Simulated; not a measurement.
# Angle-resolved view of four-layer GeS, part 2 of 2

Aim: the bands that angle-resolved photoemission would see on four-layer GeS, and the vacuum level.

DFT, LDA, plane-wave PAW, default files, scalar-relativistic.

So far: The structure; Layer-resolved bands, DOS and potential.

## (2) Layer-resolved bands, DOS and potential (continued)

The planar mean, electrostatic potential oscillates, so the rows of the table below give means over windows of 2.55 Å about each position, cut where the curve ends. Its maxima inside the range that stand out by 2 % of the span (Å: eV): 9.5: 1.38, 11.9: 2.87, 14.5: 1.45, 17.0: 2.87, 19.6: 1.45, 22.1: 2.87, 24.5: 1.38. Its minima: 8.2: -10.9, 10.6: -11.0, 13.3: -11.0, 15.6: -10.9, 18.4: -10.9, 20.7: -11.0, 23.4: -11.0, 25.8: -10.9.

From the valence-band maximum. Planar mean, electrostatic potential against z; means over each step:

```csv
z (Å),"planar mean, electrostatic potential (eV)"
1.27,4.83
3.82,4.83
6.38,3.70
8.92,-4.99
11.47,-3.37
14.03,-5.07
16.57,-3.32
19.12,-5.15
21.67,-3.25
24.22,-5.24
26.77,-1.20
29.32,4.82
31.87,4.83
```

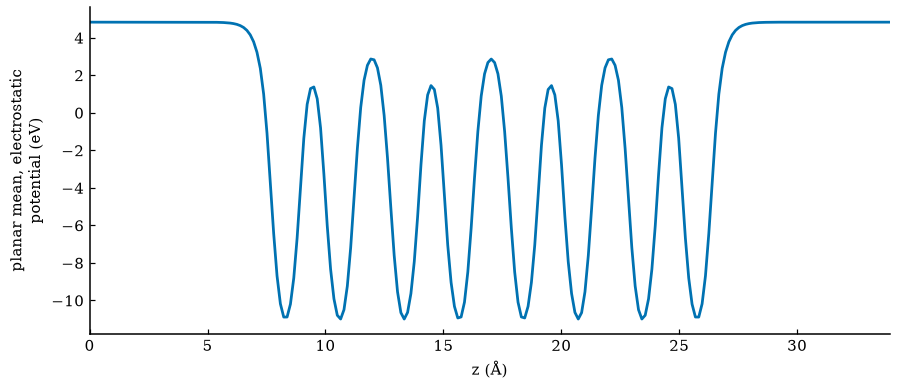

Planar mean, electrostatic potential against z.

The intensity has structure finer than the step of the table below, so its rows give means over 2 eV, whole bins alone (the curve runs from -26.6 to 1.42 eV). Peaks (eV: height): Ge K-beta valence -13.0: 34.8, -3.5: 100.0; Ge K-beta valence, E along x -13.0: 31.4, -3.7: 100.0; Ge K-beta valence, E along y -13.0: 31.6, -3.7: 101; Ge K-beta valence, E along z -12.9: 41.5, -2.5: 108; Ge L3-N1 -8.0: 100.0, -0.9: 45.7.

Shapes are the site's partial DOS without matrix elements, which overweights lines from ligand s bands. Intensity against emission energy less the core level's binding energy, zero at the valence-band maximum; means over each step; 7 of 10 lines; values in % of the unpolarised maximum:

```
emission energy less the core level's binding energy (eV)  Ge K-beta valence  Ge K-beta valence, E along x  Ge K-beta valence, E along y  Ge K-beta valence, E along z  Ge L3-N1  S K-beta  S K-beta, E along x
                                                      -24               1.06                         0.995                         0.985                          1.21     0.354     0.239                0.216
                                                      -22               1.39                          1.29                          1.29                          1.57     0.478     0.189                0.182
                                                      -20               2.03                          1.88                          1.89                          2.33     0.706     0.234                0.227
                                                      -18               3.51                          3.21                          3.24                          4.09      1.23     0.323                0.310
                                                      -16               8.63                          7.70                          7.86                          10.3      3.70     0.561                0.512
                                                      -14               26.2                          23.5                          24.1                          31.1      15.3      1.80                 1.54
                                                      -12               26.1                          23.6                          23.3                          31.4      10.8      1.85                 1.58
                                                      -10               14.0                          13.5                          12.4                          16.2      25.7      5.52                 4.55
                                                       -8               21.4                          22.5                          20.6                          21.0      86.9      20.0                 18.0
                                                       -6               50.6                          54.8                          54.0                          43.1      32.6      24.6                 25.0
                                                       -4               93.9                          94.9                          96.0                          90.7      17.0      63.1                 66.2
                                                       -2               84.3                          74.9                          74.9                           103      31.2      86.5                 88.0
                                                        0               37.3                          29.8                          29.7                          52.5      21.7      30.6                 31.2
```

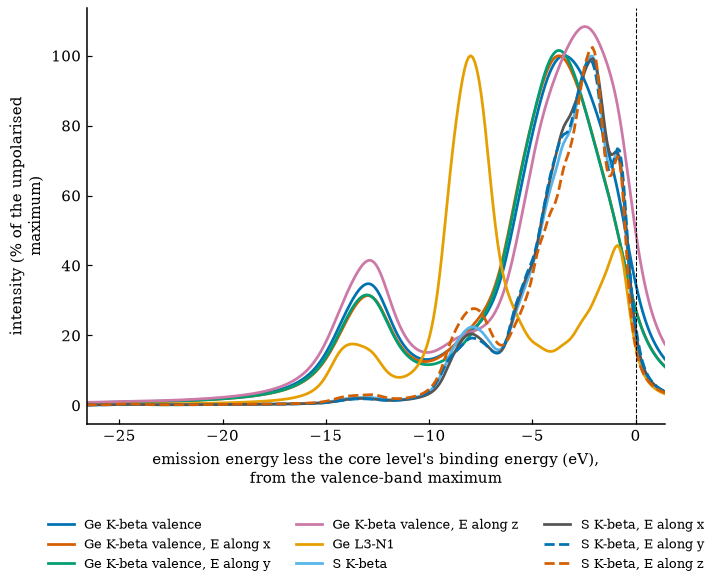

Intensity against emission energy less the core level's binding energy.

Sums over each group's atoms; left-over states aren't shared out by site. Site centres, by row:

| group | element | shell | occupied states | centre of occupied part (eV) | centre up to the window's top (eV) |
| --- | --- | --- | --- | --- | --- |
| layer 1 | Ge | 4s | 1.862 | -6.739 | -6.645 |
| layer 1 | Ge | 4p | 1.872 | -4.856 | -2.313 |
| layer 1 | Ge | 3d | 9.999 | -24.57 | -24.56 |
| layer 1 | S | 3s | 1.748 | -11.67 | -10.84 |
| layer 1 | S | 3p | 4.431 | -3.395 | -3.18 |
| layer 2 | S | 3s | 1.753 | -11.66 | -10.81 |
| layer 2 | S | 3p | 4.418 | -3.517 | -3.329 |
| layer 2 | Ge | 4s | 1.831 | -6.804 | -6.544 |
| layer 2 | Ge | 4p | 1.925 | -5.295 | -2.795 |
| layer 2 | Ge | 3d | 9.999 | -24.63 | -24.63 |
| layer 3 | Ge | 4s | 1.826 | -6.842 | -6.58 |
| layer 3 | Ge | 4p | 1.929 | -5.294 | -2.799 |
| layer 3 | Ge | 3d | 9.999 | -24.65 | -24.65 |
| layer 3 | S | 3s | 1.752 | -11.66 | -10.84 |
| layer 3 | S | 3p | 4.413 | -3.505 | -3.266 |
| middle | S | 3s | 3.504 | -11.66 | -10.85 |
| middle | S | 3p | 8.825 | -3.51 | -3.257 |
| middle | Ge | 4s | 3.651 | -6.844 | -6.599 |
| middle | Ge | 4p | 3.86 | -5.298 | -2.781 |
| middle | Ge | 3d | 20 | -24.65 | -24.65 |
| other layers | S | 3s | 5.252 | -11.66 | -10.83 |
| other layers | S | 3p | 13.26 | -3.472 | -3.258 |
| other layers | Ge | 4s | 5.519 | -6.795 | -6.59 |
| other layers | Ge | 4p | 5.725 | -5.151 | -2.635 |
| other layers | Ge | 3d | 30 | -24.62 | -24.61 |

Shapes are the site's partial DOS without matrix elements, which overweights lines from ligand s bands. Emission peaks, by row:

| line | energy (eV) | height (%) |
| --- | --- | --- |
| Ge K-beta valence | -12.96 | 34.8 |
| Ge K-beta valence | -3.456 | 100 |
| Ge K-beta valence, E along x | -12.96 | 31.41 |
| Ge K-beta valence, E along x | -3.706 | 99.98 |
| Ge K-beta valence, E along y | -13.01 | 31.59 |
| Ge K-beta valence, E along y | -3.706 | 101.5 |
| Ge K-beta valence, E along z | -12.86 | 41.49 |
| Ge K-beta valence, E along z | -2.456 | 108.3 |
| Ge L3-N1 | -13.71 | 17.55 |
| Ge L3-N1 | -8.006 | 100 |
| Ge L3-N1 | -0.8555 | 45.74 |
| S K-beta | -7.906 | 22.44 |
| S K-beta | -2.156 | 100 |
| S K-beta | -0.8555 | 72.29 |
| S K-beta, E along x | -7.956 | 20.47 |
| S K-beta, E along x | -2.106 | 99.2 |
| S K-beta, E along x | -0.9555 | 72.54 |
| S K-beta, E along y | -7.906 | 19.25 |
| S K-beta, E along y | -2.206 | 98.89 |
| S K-beta, E along y | -0.8555 | 73.58 |
| S K-beta, E along z | -7.806 | 27.68 |
| S K-beta, E along z | -2.106 | 102.5 |
| S K-beta, E along z | -0.8555 | 71.27 |
| S L2,3 | -12.61 | 100 |
| S L2,3 | -7.356 | 12.36 |
| S L2,3 | -6.006 | 6.694 |

Recipe: projected DOS times atomic cross section and asymmetry factor (unpolarised light, 54.7° from the beam), occupied states only, Fermi edge at 77 K, a Lorentzian width of 0.2 eV growing by 0.03 eV per eV of binding energy, and a resolution of 0.3 eV. Each atom is damped by exp[−depth/(λ cos θ)], θ = 60° from the normal, λ from the universal curve. Curves are cut 10 eV under the photon energy, above any shell that the free atom's threshold puts out of reach, or at the lower edge of the window: 11.2 eV at 21.2 eV, 26.6 eV at 150 eV, 26.6 eV at 1486.7 eV, 26.6 eV at 2984.3 eV and 26.6 eV at 5414.7 eV. Matrix elements of the solid and inelastic losses aren't modelled, nor non-dipole terms, which matter above 3 keV.

Share of each shell in the spectrum's area (%), by photon energy:

```
shell  21.2 eV  150 eV  1486.7 eV  2984.3 eV  5414.7 eV
Ge 4s      0.1     0.8        5.8       14.2       27.2
Ge 4p     19.6     0.4        2.9        4.9        6.2
Ge 3d      0.0    92.4       79.3       62.0       41.3
 S 3s      0.0     1.8        7.2       13.9       20.9
 S 3p     80.3     4.7        4.8        4.9        4.3
```

Cross sections used, in Mb an electron:

| shell | 21.2 eV | 150 eV | 1486.7 eV | 2984.3 eV | 5414.7 eV |
| --- | --- | --- | --- | --- | --- |
| Ge 4s | 0.0022 | 0.028 | 7.4e-4 | 1.9e-4 | 5.4e-5 |
| Ge 4p | 0.73 | 0.012 | 3.6e-4 | 6.3e-5 | 1.2e-5 |
| Ge 3d | - | 0.63 | 0.0019 | 1.6e-4 | 1.5e-5 |
| S 3s | - | 0.067 | 9.8e-4 | 2.0e-4 | 4.3e-5 |
| S 3p | 1.1 | 0.071 | 2.5e-4 | 2.7e-5 | 3.5e-6 |

Regions along c: top from 22.1 to 29.8 Å, middle from 13.3 to 20.7 Å.

States with weight above 0.08 nearest the zero at X of the zone, within the window kept, -7.5 to 2.7 eV (levels that the program groups as degenerate share a row):

```
E (eV)  weight, total  weight, top  weight, middle
 -1.05           2.00         0.23            1.14
 -0.91           2.00         0.50            0.62
 -0.69           2.00         0.68            0.60
 -0.50           2.00         0.58            0.64
  1.11           2.00         0.31            0.96
  1.33           2.00         0.24            1.11
  1.51           2.00         0.68            0.50
  1.59           2.00         0.66            0.45
  1.89           2.00         0.74            0.45
  1.92           2.00         0.66            0.47
```

States with weight above 0.08 nearest the zero at S of the zone, within the window kept, -7.5 to 2.7 eV (levels that the program groups as degenerate share a row):

```
E (eV)  weight, total  weight, top  weight, middle
 -5.97           2.00         0.50            0.80
 -5.96           2.00         0.54            0.73
 -4.32           2.00         0.35            0.92
 -4.31           2.00         0.27            1.00
 -3.97           2.00         0.65            0.53
 -3.92           2.00         0.74            0.40
 -2.27           2.00         0.64            0.50
 -2.23           2.00         0.57            0.60
 -1.93           2.00         0.36            0.90
 -1.92           2.00         0.43            0.82
```

The largest force component on a free atom is 0.090 eV/Å, so the geometry isn't quite at rest for these settings.

## (3) Constant-energy maps

Analysers record intensity over the zone at fixed energy, so the same weights are taken on a square grid of wave vectors.

input.yaml reads:

```yaml
crystal:
  lattice:
    - [3.86175071, 0.0, 0.0]
    - [0.0, 3.868237908, 0.0]
    - [0.0, 0.0, 34.0573463827]
  atoms:
    - { symbol: Ge, position: [0.75, 0.0, 0.7576579422] }
    - { symbol: S, position: [0.25, 0.5, 0.7555337275] }
    - { symbol: S, position: [0.75, 0.0, 0.6893704108] }
    - { symbol: Ge, position: [0.25, 0.5, 0.6869283641] }
    - { symbol: Ge, position: [0.75, 0.5, 0.610208759] }
    - { symbol: S, position: [0.25, 0.0, 0.6067013949] }
    - { symbol: S, position: [0.75, 0.5, 0.5416201052] }
    - { symbol: Ge, position: [0.25, 0.0, 0.5381177312] }
    - { symbol: Ge, position: [0.75, 0.0, 0.4618822688] }
    - { symbol: S, position: [0.25, 0.5, 0.4583798948] }
    - { symbol: S, position: [0.75, 0.0, 0.3932986051] }
    - { symbol: Ge, position: [0.25, 0.5, 0.389791241] }
    - { symbol: Ge, position: [0.75, 0.5, 0.3130716359] }
    - { symbol: S, position: [0.25, 0.0, 0.3106295892] }
    - { symbol: S, position: [0.75, 0.5, 0.2444662725] }
    - { symbol: Ge, position: [0.25, 0.0, 0.2423420578] }
kpoints:
  mp_grid: { grid: [8, 8, 1] }
scf:
  occupations: { method: fermi_dirac, width: 0.02 }
  n_extra_bands: 17
hamiltonian:
  xc: lda
  pseudopotentials: { kind: paw }
output:
  forces: true
  write_potential: true
  volumetric_format: []
  eigenstates:
    kpoints:
      - [0.3798517, 0.37881, 0.0]
      - [0.4315308, 0.37881, 0.0]
      - [0.4832098, 0.37881, 0.0]
      - [-0.4651112, 0.37881, 0.0]
      - [-0.4134322, 0.37881, 0.0]
      - [-0.3617532, 0.37881, 0.0]
      # [... 161 more points ...]
      - [-0.051679, 0.0, 0.0]
      - [0.0, 0.0, 0.0]
    e_range: [-3.0, 1.5]
    unfold:
      supercell_matrix: [[1, 0, 0], [0, 1, 0], [0, 0, 1]]
      layers:
        axis: 3
        edges: [0.124893, 0.351431, 0.39091, 0.60909, 0.648568, 0.875105]
```

The run is started by

```bash
$ dft run input.yaml --threads 8 --pin off --max-ram 20480MiB --backend cpu --events-out ev --progress --plain --runs-dir out
```

Numbers of over 12 decimals in the logs are rounded to 6 here.

Output:

```text
[...]
Crystal: 16 atoms, lattice volume = 508.754 Å³
Basis set: ecut = 420 eV, 10049 PW (Γ)
Bands: 97, of which v1, the nominal top of the filled ones, is band 80 counted from 1 (79 counted from 0)
Symmetry: 8 space group operations
[...]
k-points: 25 of 64
[...]
SCF iter   1: F=—  HF=-40685.750869 eV  |F-HF|=—  |Δ(HF+E_count)|=         —  Δρ=4.44e-3  dr2=1.84e-1  ethr=1.77e-3  ⟨swp⟩=7.3  Hψ=9725  notcnv=0  defer=28
[...]
SCF iter   9: F=-40685.700867 eV  HF=-40685.700867 eV  |F-HF|=4.07e-10  |Δ(HF+E_count)|=   1.06e-7  Δρ=2.32e-6  dr2=2.46e-8  ethr=6.25e-11  ⟨swp⟩=16.2  Hψ=21579  notcnv=0
SCF 1 converged in 9 iterations: F = -40685.700867 eV  dr2 = 2.46e-8
[...]
NSCF: frozen V_eff on 169 k-points
[...]
SCF converged after 9 iterations
Free energy (F): -40685.700867 eV
[...]
Internal energy: -40685.700867 eV  (E = F + TS)
E sigma→0 (E₀):  -40685.700867 eV
Fermi energy:    3.521451 eV
[...]
--- Forces (eV/Å), atoms counted from 1 ---
  atom   1  Ge     0.00000000     0.00000000     0.04328192
  atom   2  S      0.00000000     0.00000000     0.09020507
  atom   3  S      0.00000000     0.00000000     0.04841858
  atom   4  Ge     0.00000000     0.00000000     0.04977024
  atom   5  Ge     0.00000000     0.00000000     0.00750967
  atom   6  S      0.00000000     0.00000000     0.00528457
  atom   7  S      0.00000000     0.00000000     0.00202810
  atom   8  Ge     0.00000000     0.00000000     0.00256722
  atom   9  Ge     0.00000000     0.00000000    -0.00256722
  atom  10  S      0.00000000     0.00000000    -0.00202810
  atom  11  S      0.00000000     0.00000000    -0.00528457
  atom  12  Ge     0.00000000     0.00000000    -0.00750967
  atom  13  Ge     0.00000000     0.00000000    -0.04977024
  atom  14  S      0.00000000     0.00000000    -0.04841858
  atom  15  S      0.00000000     0.00000000    -0.09020507
  atom  16  Ge     0.00000000     0.00000000    -0.04328192
  max |Σ_I F_I| component: 0.00e0 eV/Å
--- Band table (eV; the first three rows and the last of 25) ---
  k-point 0: bands = [... 76 lower, 2.2684, 2.2923, 2.4139, 2.4249, 4.0953, 5.0463, 6.3270, 6.4202, ... 13 higher]
  k-point 1: bands = [... 76 lower, 2.2050, 2.3042, 2.3815, 2.3986, 4.1484, 5.1035, 6.0986, 6.2698, ... 13 higher]
  k-point 2: bands = [... 76 lower, 2.3763, 2.3897, 2.5254, 2.5366, 4.4441, 4.8463, 5.0994, 5.1131, ... 13 higher]
  k-point 24: bands = [... 76 lower, 1.1440, 1.1440, 1.1563, 1.1563, 6.3359, 6.3359, 6.3745, 6.3745, ... 13 higher]
```

The job ended after 74 s (8 threads of Arm Neoverse V2, shared host; peak memory 4.6 GiB).

This step gave:

```
upper vacuum level less the lowest empty level (Kohn–Sham affinity) : 3.935 eV
```

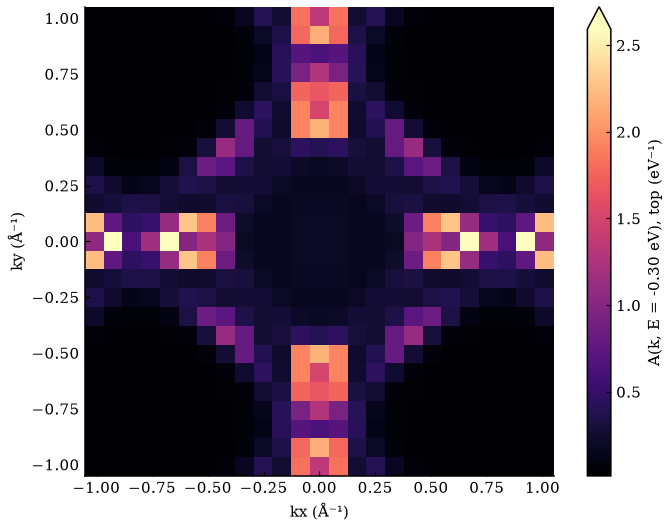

A(k, E = -0.30 eV), top over kx and ky. Zero: valence-band maximum; centre [0, 0, 0]; axes [1, 0, 0], [0, 1, 0].

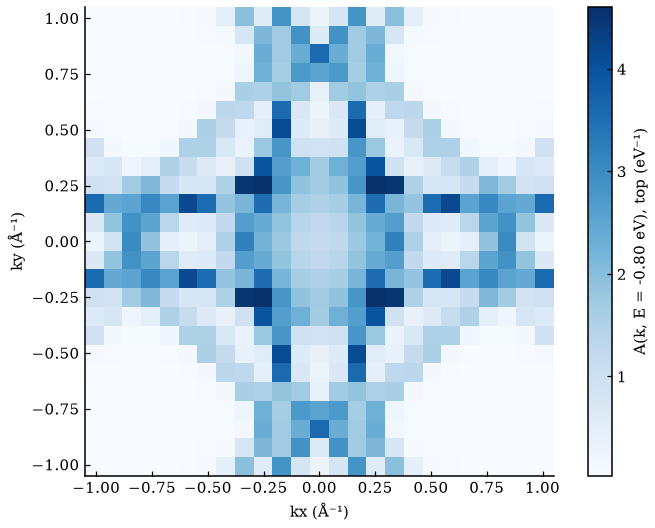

A(k, E = -0.80 eV), top over kx and ky. Zero: valence-band maximum; centre [0, 0, 0]; axes [1, 0, 0], [0, 1, 0].

Levels are drawn here with a half width of 0.08 eV, so heights of A(k,E) don't compare between steps with other widths.

In the map at -0.30 eV the intensity peaks 0.92 Å⁻¹ from the map's centre (the map runs past the first zone), and 11 % of the points pass 30 % of that peak; the grid step of 0.08 Å⁻¹ is coarse against sharp contours.

## (4) Outcome

| Item | Value |
| --- | --- |
| ionisation potential | 4.83 eV |
| electron affinity (Kohn–Sham) | 4.07 eV |

What this shows: The valence top of four-layer GeS lies 4.83 eV below the vacuum and the lowest empty level 4.07 eV. At 21.2 eV the valence spectrum has its highest listed peaks within 10.8 eV at 0.8 eV (S 3p), 2.1 eV (S 3p) and 3.5 eV (S 3p). At 1486.7 eV the valence spectrum has its highest listed peaks within 13 eV at 0.8 eV (mixed, S 3p leading), 2.0 eV (S 3p), 3.5 eV (mixed, S 3p leading), 7.9 eV (Ge 4s) and 12.6 eV (S 3s), and the deeper Ge 3d line at 24.6 eV is higher still (without the spin–orbit splitting that a measurement shows). The shell named is the one with most of the intensity, cross sections included, not always the one with most states there. In the main run, from 1486.7 eV towards hard X-rays the Ge 4s share grows by 21 points, as its cross section falls more slowly with photon energy than those of the shells it gains on. The structure comes from a computed Materials Project entry, not from a measurement. The in-plane lattice is the parent's, not this functional's own, and band edges are sensitive to such strain. Where the k-mesh misses a band edge that the path finds, ionisation potential and affinity are moved to the path's edges (step: bands). Semilocal functionals put filled localised shells such as Ge 3d too near the top of the filled states. The affinity uses the Kohn–Sham gap, which is too small, so the true affinity is lower and the true ionisation potential usually higher.

[Logs are printed without paths, hosts, clocks, repeated set-up lines and the standing remarks that a program may print on its own settings, such as how far it seeks lower states.]

[Hosts, paths, dates, database ids (printed as entryN), source tags and the programs' standing remarks are cut or masked in the printed files.]

[Maps of the electrostatic potential energy from the program leave out the sawtooth potential of an applied field or a dipole correction, so their vacuum need not be flat; work functions include it.]
